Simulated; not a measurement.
# BaFe2S4: checking a spin model with pencil and paper

The couplings of BaFe2S4 come from one DFT run. What ordering temperature do they give in mean field, and can the program's values be reproduced by hand?

Program: an electronic-structure code. Level of theory: PBEsol with U = 4.5 eV on Fe d; plane-wave spin-polarised DFT, collinear, default PAW files, exchange couplings from one run's states. Results are calculated unless marked as measured.

In doubt: couplings from runs with rigid moments are approximate, which bears on exchange couplings and what follows from them.

### Step 1. The starting structure

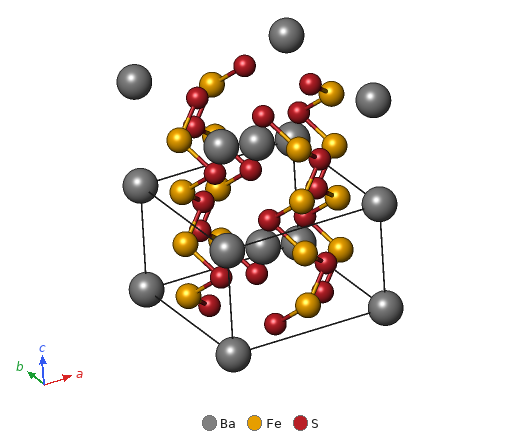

Start, viewed from a free direction; barium grey, iron orange, sulfur red. 1×1×2 cells are drawn. This picture shows the conventional cell, with its axes. Some periodic images of atoms are drawn too.

### Step 2. The couplings

Contents of input.yaml:

```yaml
crystal:
  lattice:
    - [-3.825469, 3.825469, 2.542929]
    - [3.825469, -3.825469, 2.542929]
    - [3.825469, 3.825469, -2.542929]
  atoms:
    - { symbol: Ba, position: [0.0, 0.0, 0.0] }
    - { symbol: Fe, position: [0.25, 0.75, 0.5], spin: 3.0 }
    - { symbol: Fe, position: [0.75, 0.25, 0.5], spin: -3.0 }
    - { symbol: S, position: [0.613964, 0.806698, 0.420662] }
    - { symbol: S, position: [0.806698, 0.386036, 0.192734] }
    - { symbol: S, position: [0.193302, 0.613964, 0.807266] }
    - { symbol: S, position: [0.386036, 0.193302, 0.579338] }
magnetization:
  spin_polarized: true
kpoints:
  mp_grid: { grid: [6, 6, 6] }
  band_path:
    path:
      - [0.0, 0.0, 0.0]
      - [-0.5, 0.5, 0.0]
      - [-0.5, 0.5, 0.5]
      - [0.0, 0.0, 0.0]
      - [-0.3604686646, -0.3604686646, 0.3604686646]
      - [-0.6395313354, 0.3604686646, 0.6395313354]
      - [-0.5, 0.5, 0.5]
    npoints: 11
hamiltonian:
  xc: pbesol
  hubbard:
    sites: [{ species: Fe, l: d, u_eff: 4.5, starting_ns: occupation_matrices }]
    projectors: ortho-atomic
scf:
  occupations: { method: fermi_dirac, width: 0.02 }
  lower_state_search: "off"
output:
  write_bands: true
  eigenstates:
    nscf_kmesh: { grid: [6, 6, 6] }
    top_band: c66
    exchange_couplings: { magnetic: [{ species: Fe }] }
checkpoint:
  read: ground.run
```

Run with:

```sh
dft run input.yaml --threads 4 --pin off --max-ram 8192MiB --backend cpu --events-out ev --progress --plain --runs-dir out
```

Numbers of over 12 decimals in the logs are rounded to 6 here.

The program printed:

```text
[...]
k-point 0 ↑: bands = [... 29 lower, 6.3651, 6.4038, 6.8998, 6.8998, 9.7714, 9.7714, 9.9665, 10.0142, ... 7 higher]
  k-point 1 ↑: bands = [... 29 lower, 6.3895, 6.5934, 6.8856, 6.9144, 9.5517, 9.7704, 9.8936, 9.9718, ... 7 higher]
  k-point 2 ↑: bands = [... 29 lower, 6.4111, 6.8720, 6.9316, 6.9820, 9.3108, 9.5966, 9.7889, 9.9058, ... 7 higher]
  k-point 35 ↓: bands = [... 29 lower, 6.5354, 6.9763, 6.9763, 6.9857, 9.1480, 9.6002, 9.6152, 9.6152, ... 7 higher]
Occupation matrices written to <dir>
[key lines of the parts left out:]
SCF converged after 16 iterations
Magnetization: 0.0000 μB (33.0000 up, 33.0000 down)
Free energy (F): -18300.557901 eV
Fermi energy:    8.609199 eV
```

Wall time 5.9 min (4 threads of Arm Neoverse V2, shared host); peak memory 2.1 GiB.

This run about the antiferromagnetic state, at constrained moments, gave the couplings below. The convention is E = −Σ J_ij e_i·e_j over ordered pairs of unit vectors, so every pair counts twice and J > 0 favours parallel moments. The Fe atoms that carry the moments see the same couplings, so one of them stands for all; s is +1 for neighbours whose moment is parallel in this state and −1 for opposed ones.

| distance (Å) | neighbours z | s | J (meV) |
| --- | --- | --- | --- |
| 2.54 | 2 | -1 | -161 |
| 5.09 | 2 | +1 | -15.5 |
| 5.41 | 4 | -1 | 0.00726 |
| 5.98 | 8 | +1 | 0.449 |

Shells beyond 5.98 Å are left out: from this cut on the running sum stays, over the next shells, within 2.5 % of the sum out to 11.5 Å, so closeness to the program's value is partly built in; the exercise shows the formula.

### Step 3. Mean-field temperature

In mean field each spin sees h = 2 J₀ m along its own direction, with J₀ = Σ z s J (the 2 comes from counting each pair twice). For classical unit spins m = coth x − 1/x with x = h/k_BT, which is x/3 for small x, so order sets in at k_BT = 2 J₀/3.

| distance (Å) | z × s × J | term (meV) | running J₀ (meV) | 2 J₀/3k_B (K) |
| --- | --- | --- | --- | --- |
| 2.54 | 2 × (-1) × (-161) | 322 | 322 | 2491 |
| 5.09 | 2 × (+1) × (-15.5) | -31 | 291 | 2251 |
| 5.41 | 4 × (-1) × (0.00726) | -0.0290 | 291 | 2251 |
| 5.98 | 8 × (+1) × (0.449) | 3.59 | 295 | 2279 |

With k_B = 0.08617 meV/K: T = 2 × 294.6 / (3 × 0.08617) = 2279 K. The program, summing all shells, gives 2331 K.

### Step 4. Energies of other orders

The energy of a collinear order is −Σ z s J a spin, with the signs s of that order. Summed by program over every pair out to 11.5 Å, against the free energies of self-consistent runs at a smearing of 0.02 eV (meV a magnetic atom, above «antiferro +−»; q in fractions of the reciprocal vectors of the smallest cell; some runs did not keep their typed orbital occupations):

| typed order | from the couplings | self-consistent | largest moment (μB) |
| --- | --- | --- | --- |
| antiferro q=(0,0,1/2) +−−+ | 8.44 | 8.84 | 2.97 |
| antiferro q=(1/2,1/2,1/2) +−+− | 17.0 | 17.1 | 2.97 |
| antiferro q=(0,1/2,0) +−+− | 270 | 285 | 2.81 |
| ferro ++ | 654 | 396 | 2.64 |
| antiferro q=(1/2,1/2,1/2) +−−+ | 660 | 485 | 2.58 |

### Step 5. Summary of results

```json
{
  "J₀ from the table": "295 meV",
  "mean-field temperature by hand": "2279 K",
  "mean-field temperature of the program": "2331 K"
}
```

**Reading.** The table gives J₀ = 295 meV and a mean-field temperature of 2279 K, 2.2 % from the program's value. Summed by distance, the neighbours at 2.54 Å support the order most, with 322 meV. The negative terms, 2 of 4, work against the order and lower J₀ by 31.0 meV together. The couplings miss the energies of the other orders by up to 65 %; leaving out the last 1 Å of pairs moves the sums by up to 0.630 meV. Fluctuations lower the estimate: 390 K by Tyablikov, against 2331 K in mean field.

Caveats: In sibling runs with other settings (the kind of rotation, Hund's J and double counting; 3 of 3 at rigid moments) the mean-field temperature, where this order stays the lowest by its couplings, runs from 2451 to 2471 K; it is not, or not firmly, in 1 (around mean field). This exercise is set only for crystals whose listed pairs give the program's mean-field value within 4 %, so that agreement is no test of the method. Temperatures are for classical spins of fixed length. The cell is a computed entry of a database, at its computed volume; whether it is the phase that this substance takes at low temperature was not checked, so the results belong to this structure alone. Left out of this account: 2 Monte Carlo runs that failed a check (kept pairs that miss the full mean field or do not join the spins in all directions, a cold end out of equilibrium, or a doubtful anisotropy). The program's own search for lower states was off in the run that this rests on.

[Logs and program files are shortened in this print: banners, set-up blocks, solver, clock and traceback lines can be left out without a mark of their own.]

[Logs are printed without paths, hosts, clocks, repeated set-up lines and the standing remarks that a program may print on its own settings, such as how far it seeks lower states.]

[Hosts, paths, dates, database ids (printed as entryN), source tags and the programs' standing remarks are cut or masked in the printed files.]

[Where a cell is said to come from a database of computed structures, the database is the Materials Project.]
